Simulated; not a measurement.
Molecular dynamics, with input and output: CH$_{9}$NSi$_{2}$ (part 1 of 2)

- system: CH$_{9}$NSi$_{2}$
- method: RKS PBE-d4/6-31G*

The geometry comes from this level: PBE0-D4/def2-TZVP. Figures and captions count atoms from 1; the log counts them from 0 in places.

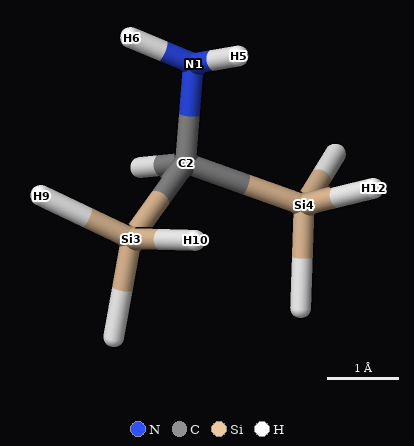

**Figure 1.** The starting structure (stick view, seen at a tilt; atoms are numbered from 1 in the order of the input).

### Input
```yaml
crystal:
  periodic: [false, false, false]
  atoms:
    - {symbol: N, position_ang: [0.428071, 1.407129, -0.816894]}
    - {symbol: C, position_ang: [-0.383609, 0.379770, -0.142421]}
    - {symbol: Si, position_ang: [0.157964, 0.056945, 1.637381]}
    - {symbol: Si, position_ang: [-0.402938, -1.167991, -1.214652]}
    - {symbol: H, position_ang: [1.388315, 1.098697, -0.915049]}
    - {symbol: H, position_ang: [0.449372, 2.268037, -0.281987]}
    - {symbol: H, position_ang: [-1.426423, 0.722766, -0.121365]}
    - {symbol: H, position_ang: [-0.753356, -0.868852, 2.365188]}
    - {symbol: H, position_ang: [0.208796, 1.357766, 2.363813]}
    - {symbol: H, position_ang: [1.531046, -0.520438, 1.632427]}
    - {symbol: H, position_ang: [-1.065802, -0.907779, -2.518292]}
    - {symbol: H, position_ang: [1.002209, -1.593110, -1.465805]}
    - {symbol: H, position_ang: [-1.113348, -2.267642, -0.507444]}
basis:
  gaussian: {orbitals: "6-31G*"}
hamiltonian: {xc: {name: PBE}, dispersion: d4}
md: {timestep: 1 fs, n_steps: 50, ensemble: nvt_nose_hoover, temperature: 1500, initial_velocities: maxwell_boltzmann, seed: 865}
```

Machine: 4 threads of Intel Xeon, 15 GiB of memory available, shared host.

Command:
```bash
dft run in.yaml --threads 4 --pin off --events-out ev --progress --plain --max-ram 10444MiB
```

### What the program printed
```
Functional definition: PBE
  name "PBE"
  cite "Perdew, Burke & Ernzerhof, Phys. Rev. Lett. 77, 3865 (1996) doi:10.1103/PhysRevLett.77.3865"
  parent pbe
  parameter kappa = 0.804
  parameter beta = 0.06672455060314922
  exchange = pbe_x(kappa = kappa, mu = beta*pi^2/3)
  correlation = pbe_c(beta = beta)
1163 factors; their error is unknown
mean field evaluation 1: about -18407.2558 eV, gradient 5.9e1 eV
mean field evaluation 2: about -18377.5230 eV, gradient 1.2e2 eV
mean field evaluation 4: about -18415.1126 eV, gradient 8.5e0 eV
mean field evaluation 8: about -18415.1845 eV, gradient 2.8e-1 eV
mean field evaluation 16: about -18415.1846 eV, gradient 2.8e-5 eV
mean field -18415.18462613 eV, -676.7455527499 hartree, gradient 2.8e-5 eV, S^2 0.000000; 0 other end points of the search recorded, 0 dependent functions left out
the calculation of the forces begins
reference -18415.18466566 eV, -676.7455542027 hartree; 25, 25 occupied and 61, 61 virtual orbitals, 1163 factors
md step     0: t =     0.00 fs  T =  1500.0 K  F+E_penalty+E_count = -18415.47621662 eV  E_kin = 2.132790 eV  conserved = -18413.34342664 eV  (27 SCF iters)
these checks for a lower state are left out or cut short: starts, cluster_reference, orbital_swaps, neighbouring_geometries, increment
1163 factors; their error is unknown
mean field -18415.05243912 eV, -676.7406949669 hartree, gradient 1.5e-5 eV, S^2 0.000000; 0 other end points of the search recorded, 0 dependent functions left out
the calculation of the forces begins
reference -18415.05247843 eV, -676.7406964115 hartree; 25, 25 occupied and 61, 61 virtual orbitals, 1163 factors
md step     1: t =     1.00 fs  T =  1409.0 K  F+E_penalty+E_count = -18415.34479591 eV  E_kin = 2.003468 eV  conserved = -18413.34133094 eV  (28 SCF iters, 5 dispersion substeps)
[... from here on the SCF iterations and repeated set-up lines of each step are left out, up to the last step ...]
md step     2: t =     2.00 fs  T =  1176.7 K  F+E_penalty+E_count = -18415.00646452 eV  E_kin = 1.673041 eV  conserved = -18413.33345521 eV  (28 SCF iters, 5 dispersion substeps)
md step     3: t =     3.00 fs  T =   887.0 K  F+E_penalty+E_count = -18414.58476736 eV  E_kin = 1.261124 eV  conserved = -18413.32375947 eV  (29 SCF iters, 5 dispersion substeps)
md step     4: t =     4.00 fs  T =   639.5 K  F+E_penalty+E_count = -18414.22689431 eV  E_kin = 0.909221 eV  conserved = -18413.31793819 eV  (29 SCF iters, 5 dispersion substeps)
md step     5: t =     5.00 fs  T =   497.8 K  F+E_penalty+E_count = -18414.02450313 eV  E_kin = 0.707857 eV  conserved = -18413.31711342 eV  (29 SCF iters, 5 dispersion substeps)
md step     6: t =     6.00 fs  T =   473.8 K  F+E_penalty+E_count = -18413.99268229 eV  E_kin = 0.673694 eV  conserved = -18413.31972159 eV  (29 SCF iters, 5 dispersion substeps)
md step     7: t =     7.00 fs  T =   538.6 K  F+E_penalty+E_count = -18414.08955886 eV  E_kin = 0.765860 eV  conserved = -18413.32480900 eV  (29 SCF iters, 5 dispersion substeps)
md step     8: t =     8.00 fs  T =   638.3 K  F+E_penalty+E_count = -18414.23592558 eV  E_kin = 0.907543 eV  conserved = -18413.33003909 eV  (29 SCF iters, 5 dispersion substeps)
md step     9: t =     9.00 fs  T =   719.4 K  F+E_penalty+E_count = -18414.35270556 eV  E_kin = 1.022835 eV  conserved = -18413.33226760 eV  (28 SCF iters, 5 dispersion substeps)
md step    10: t =    10.00 fs  T =   751.0 K  F+E_penalty+E_count = -18414.39853965 eV  E_kin = 1.067863 eV  conserved = -18413.33398473 eV  (28 SCF iters, 5 dispersion substeps)
md step    11: t =    11.00 fs  T =   715.4 K  F+E_penalty+E_count = -18414.34687326 eV  E_kin = 1.017231 eV  conserved = -18413.33396327 eV  (28 SCF iters, 5 dispersion substeps)
md step    12: t =    12.00 fs  T =   623.2 K  F+E_penalty+E_count = -18414.20843305 eV  E_kin = 0.886036 eV  conserved = -18413.32774375 eV  (29 SCF iters, 5 dispersion substeps)
md step    13: t =    13.00 fs  T =   535.4 K  F+E_penalty+E_count = -18414.07634788 eV  E_kin = 0.761199 eV  conserved = -18413.32148043 eV  (29 SCF iters, 5 dispersion substeps)
md step    14: t =    14.00 fs  T =   514.6 K  F+E_penalty+E_count = -18414.04486315 eV  E_kin = 0.731674 eV  conserved = -18413.32051066 eV  (29 SCF iters, 5 dispersion substeps)
md step    15: t =    15.00 fs  T =   574.1 K  F+E_penalty+E_count = -18414.13160936 eV  E_kin = 0.816350 eV  conserved = -18413.32371156 eV  (29 SCF iters, 5 dispersion substeps)
md step    16: t =    16.00 fs  T =   681.5 K  F+E_penalty+E_count = -18414.28785811 eV  E_kin = 0.968980 eV  conserved = -18413.32874631 eV  (29 SCF iters, 5 dispersion substeps)
md step    17: t =    17.00 fs  T =   784.6 K  F+E_penalty+E_count = -18414.43667276 eV  E_kin = 1.115612 eV  conserved = -18413.33269734 eV  (29 SCF iters, 5 dispersion substeps)
md step    18: t =    18.00 fs  T =   854.2 K  F+E_penalty+E_count = -18414.52957034 eV  E_kin = 1.214612 eV  conserved = -18413.32868681 eV  (29 SCF iters, 5 dispersion substeps)
md step    19: t =    19.00 fs  T =   931.8 K  F+E_penalty+E_count = -18414.63228162 eV  E_kin = 1.324957 eV  conserved = -18413.32344517 eV  (29 SCF iters, 5 dispersion substeps)
md step    20: t =    20.00 fs  T =  1044.5 K  F+E_penalty+E_count = -18414.80190236 eV  E_kin = 1.485197 eV  conserved = -18413.33558292 eV  (29 SCF iters, 5 dispersion substeps)
md step    21: t =    21.00 fs  T =  1094.4 K  F+E_penalty+E_count = -18414.87725590 eV  E_kin = 1.556074 eV  conserved = -18413.34314232 eV  (28 SCF iters, 5 dispersion substeps)
md step    22: t =    22.00 fs  T =  1006.6 K  F+E_penalty+E_count = -18414.74298216 eV  E_kin = 1.431258 eV  conserved = -18413.33680177 eV  (28 SCF iters, 5 dispersion substeps)
md step    23: t =    23.00 fs  T =   829.1 K  F+E_penalty+E_count = -18414.47880848 eV  E_kin = 1.178868 eV  conserved = -18413.32783219 eV  (27 SCF iters, 5 dispersion substeps)
md step    24: t =    24.00 fs  T =   651.7 K  F+E_penalty+E_count = -18414.21832115 eV  E_kin = 0.926572 eV  conserved = -18413.32200967 eV  (29 SCF iters, 5 dispersion substeps)
md step    25: t =    25.00 fs  T =   538.0 K  F+E_penalty+E_count = -18414.05296613 eV  E_kin = 0.764929 eV  conserved = -18413.32029860 eV  (29 SCF iters, 5 dispersion substeps)
md step    26: t =    26.00 fs  T =   508.8 K  F+E_penalty+E_count = -18414.01143356 eV  E_kin = 0.723502 eV  conserved = -18413.32205432 eV  (29 SCF iters, 5 dispersion substeps)
md step    27: t =    27.00 fs  T =   547.2 K  F+E_penalty+E_count = -18414.06823177 eV  E_kin = 0.778074 eV  conserved = -18413.32626148 eV  (29 SCF iters, 5 dispersion substeps)
md step    28: t =    28.00 fs  T =   614.7 K  F+E_penalty+E_count = -18414.16505343 eV  E_kin = 0.874034 eV  conserved = -18413.32941349 eV  (29 SCF iters, 5 dispersion substeps)
md step    29: t =    29.00 fs  T =   695.4 K  F+E_penalty+E_count = -18414.27267004 eV  E_kin = 0.988754 eV  conserved = -18413.32500871 eV  (28 SCF iters, 5 dispersion substeps)
md step    30: t =    30.00 fs  T =   823.4 K  F+E_penalty+E_count = -18414.45362306 eV  E_kin = 1.170753 eV  conserved = -18413.32721258 eV  (28 SCF iters, 5 dispersion substeps)
md step    31: t =    31.00 fs  T =   958.5 K  F+E_penalty+E_count = -18414.65864498 eV  E_kin = 1.362918 eV  conserved = -18413.34400562 eV  (28 SCF iters, 5 dispersion substeps)
md step    32: t =    32.00 fs  T =   965.7 K  F+E_penalty+E_count = -18414.66393973 eV  E_kin = 1.373115 eV  conserved = -18413.34346476 eV  (29 SCF iters, 5 dispersion substeps)
md step    33: t =    33.00 fs  T =   834.1 K  F+E_penalty+E_count = -18414.45907900 eV  E_kin = 1.185905 eV  conserved = -18413.32999444 eV  (29 SCF iters, 5 dispersion substeps)
md step    34: t =    34.00 fs  T =   682.5 K  F+E_penalty+E_count = -18414.23024512 eV  E_kin = 0.970391 eV  conserved = -18413.32030035 eV  (29 SCF iters, 5 dispersion substeps)
md step    35: t =    35.00 fs  T =   611.6 K  F+E_penalty+E_count = -18414.12488584 eV  E_kin = 0.869666 eV  conserved = -18413.31886876 eV  (29 SCF iters, 5 dispersion substeps)
md step    36: t =    36.00 fs  T =   638.6 K  F+E_penalty+E_count = -18414.16584191 eV  E_kin = 0.908025 eV  conserved = -18413.32467267 eV  (29 SCF iters, 5 dispersion substeps)
md step    37: t =    37.00 fs  T =   701.8 K  F+E_penalty+E_count = -18414.26224490 eV  E_kin = 0.997887 eV  conserved = -18413.33477003 eV  (29 SCF iters, 5 dispersion substeps)
md step    38: t =    38.00 fs  T =   715.3 K  F+E_penalty+E_count = -18414.27721756 eV  E_kin = 1.017121 eV  conserved = -18413.33438479 eV  (29 SCF iters, 5 dispersion substeps)
md step    39: t =    39.00 fs  T =   717.5 K  F+E_penalty+E_count = -18414.25590779 eV  E_kin = 1.020252 eV  conserved = -18413.31397972 eV  (29 SCF iters, 5 dispersion substeps)
md step    40: t =    40.00 fs  T =   848.7 K  F+E_penalty+E_count = -18414.45280674 eV  E_kin = 1.206788 eV  conserved = -18413.32887974 eV  (29 SCF iters, 5 dispersion substeps)
md step    41: t =    41.00 fs  T =   992.1 K  F+E_penalty+E_count = -18414.67387302 eV  E_kin = 1.410685 eV  conserved = -18413.35150833 eV  (29 SCF iters, 5 dispersion substeps)
md step    42: t =    42.00 fs  T =   946.3 K  F+E_penalty+E_count = -18414.59417949 eV  E_kin = 1.345443 eV  conserved = -18413.34291399 eV  (29 SCF iters, 5 dispersion substeps)
md step    43: t =    43.00 fs  T =   754.4 K  F+E_penalty+E_count = -18414.30073223 eV  E_kin = 1.072711 eV  conserved = -18413.32743892 eV  (29 SCF iters, 5 dispersion substeps)
md step    44: t =    44.00 fs  T =   568.2 K  F+E_penalty+E_count = -18414.02213181 eV  E_kin = 0.807953 eV  conserved = -18413.31777372 eV  (29 SCF iters, 5 dispersion substeps)
md step    45: t =    45.00 fs  T =   492.1 K  F+E_penalty+E_count = -18413.90979751 eV  E_kin = 0.699754 eV  conserved = -18413.31708762 eV  (29 SCF iters, 5 dispersion substeps)
md step    46: t =    46.00 fs  T =   532.7 K  F+E_penalty+E_count = -18413.97321385 eV  E_kin = 0.757392 eV  conserved = -18413.32630622 eV  (29 SCF iters, 5 dispersion substeps)
md step    47: t =    47.00 fs  T =   599.4 K  F+E_penalty+E_count = -18414.07581365 eV  E_kin = 0.852229 eV  conserved = -18413.33798101 eV  (29 SCF iters, 5 dispersion substeps)
md step    48: t =    48.00 fs  T =   602.6 K  F+E_penalty+E_count = -18414.06973033 eV  E_kin = 0.856782 eV  conserved = -18413.33160845 eV  (29 SCF iters, 5 dispersion substeps)
md step    49: t =    49.00 fs  T =   629.3 K  F+E_penalty+E_count = -18414.08129645 eV  E_kin = 0.894750 eV  conserved = -18413.30969022 eV  (29 SCF iters, 5 dispersion substeps)
these checks for a lower state are left out or cut short: starts, cluster_reference, orbital_swaps, neighbouring_geometries, increment
1163 factors; their error is unknown
mean field -18414.09011441 eV, -676.7053301861 hartree, gradient 1.8e-5 eV, S^2 0.000000; 0 other end points of the search recorded, 0 dependent functions left out
the calculation of the forces begins
reference -18414.09015409 eV, -676.7053316440 hartree; 25, 25 occupied and 61, 61 virtual orbitals, 1163 factors
1163 factors; their error is unknown
mean field evaluation 416: about -18414.0171 eV, gradient 8.3e0 eV
mean field -18414.09011441 eV, -676.7053301861 hartree, gradient 3.8e-5 eV, S^2 0.000000; 1 other end points of the search recorded, 0 dependent functions left out
the calculation of the forces begins
reference -18414.09015409 eV, -676.7053316440 hartree; 25, 25 occupied and 61, 61 virtual orbitals, 1163 factors
md step    50: t =    50.00 fs  T =   832.9 K  F+E_penalty+E_count = -18414.38453935 eV  E_kin = 1.184197 eV  conserved = -18413.32893738 eV  (30 SCF iters, 5 dispersion substeps)
```

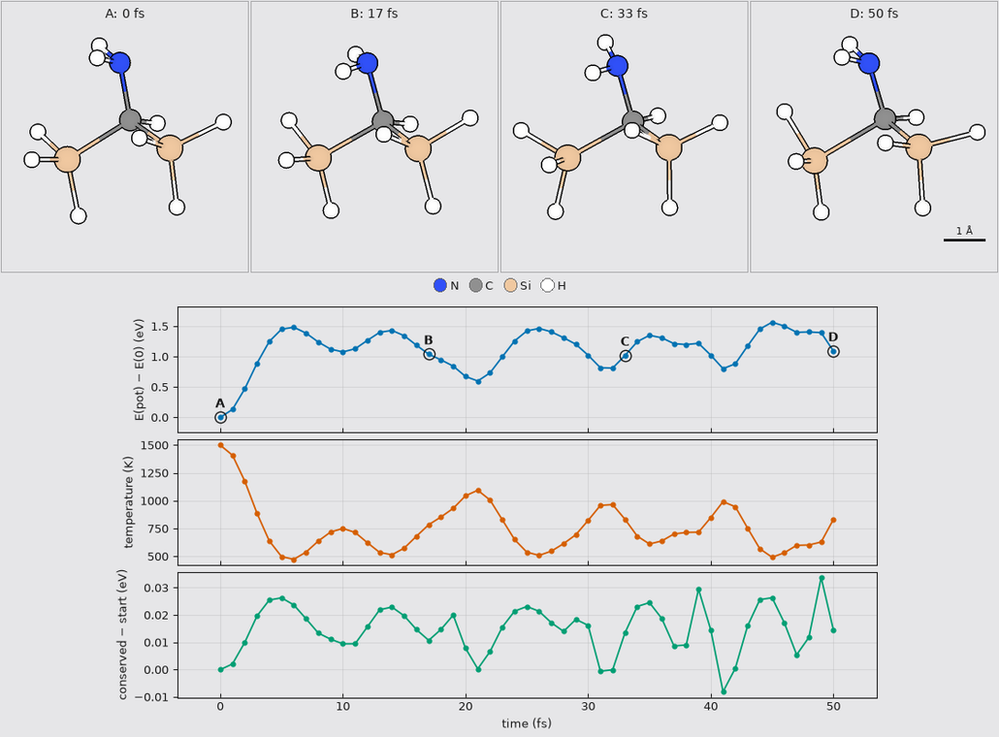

**Figure 2.** Frames of the molecular dynamics (ball-and-stick, seen at a tilt) above the curves, on which the letters mark them. The trajectory kept here has 51 frames over 50 fs. The temperature starts at 1500 K, ranges from 474 to 1500 K and averages 706 K over the second half. The potential energy ends 1.092 eV above its first value. The conserved quantity stays within 0.042 eV. After an unweighted best fit of the last frame on the first, the root-mean-square displacement is 0.25 Å, and H9 has moved furthest (0.50 Å).

```
Total energy: -18414.38457902 eV, -676.7161515610 hartree
Atom 0 at     0.442721     1.381012    -0.811093 Å, force    -1.998812    -1.436825    -1.711713 eV/Å
Atom 1 at    -0.557709     0.455310    -0.183882 Å, force     1.494722    -0.725212     0.104889 eV/Å
Atom 2 at     0.172472     0.034678     1.694252 Å, force     0.360816     1.846298    -3.245964 eV/Å
Atom 3 at    -0.356202    -1.165456    -1.238215 Å, force    -2.876032     0.144335     1.116297 eV/Å
Atom 4 at     1.411401     1.191551    -0.778913 Å, force     1.582936    -1.952301    -0.021008 eV/Å
Atom 5 at     0.503273     2.224991    -0.366084 Å, force    -0.861206     3.564697     1.771366 eV/Å
Atom 6 at    -1.612871     0.857218    -0.312643 Å, force     1.077565    -0.237446     0.313844 eV/Å
Atom 7 at    -0.772530    -0.647324     2.543941 Å, force    -0.428217    -0.418933     1.092791 eV/Å
Atom 8 at     0.692806     1.489817     1.921673 Å, force    -0.363709    -0.894597     0.693288 eV/Å
Atom 9 at     1.403658    -0.754988     1.278934 Å, force    -0.264206    -0.041435     0.488412 eV/Å
Atom 10 at    -1.156787    -1.176041    -2.520134 Å, force     0.453464     0.171845    -0.075665 eV/Å
Atom 11 at     0.986667    -1.623611    -1.298649 Å, force     1.607103    -0.215033    -0.359445 eV/Å
Atom 12 at    -1.070223    -2.259608    -0.431244 Å, force     0.215577     0.194607    -0.167093 eV/Å
Dipole moment:     0.119796     0.171603     0.276359 e Å
```

### Trajectory as extended XYZ (Å, eV, eV/Å), 16 of the 51 frames kept, from step=0 to step=50
```
13
Properties=species:S:1:pos:R:3:forces:R:3 step=0 time_fs=0.0 energy=-18415.47622 temperature=1500.0
N     0.4281    1.4071   -0.8169   -0.3341  -0.0113  -0.5511
C    -0.3836    0.3798   -0.1424    0.0379   0.0277   0.0655
Si    0.1580    0.0569    1.6374   -0.0115  -0.0872   0.0462
Si   -0.4029   -1.1680   -1.2147   -0.0160  -0.0672  -0.0388
H     1.3883    1.0987   -0.9150    0.5170  -0.1730   0.0113
H     0.4494    2.2680   -0.2820    0.0116   0.4743   0.3064
H    -1.4264    0.7228   -0.1214   -0.3158   0.1250  -0.0094
H    -0.7534   -0.8689    2.3652   -0.1447  -0.1688   0.1949
H     0.2088    1.3578    2.3638    0.0260   0.2041   0.1340
H     1.5310   -0.5204    1.6324    0.2257  -0.0753   0.0207
H    -1.0658   -0.9078   -2.5183   -0.1066   0.0253  -0.2284
H     1.0022   -1.5931   -1.4658    0.2259  -0.0729  -0.0551
H    -1.1133   -2.2676   -0.5074   -0.1154  -0.2008   0.1040
```

The run behind this (13 atoms in its input) needed 27 s (wall time) on 4 threads of Intel Xeon 6975P-C. The machine was shared, so the time is rough. The program was a development build.
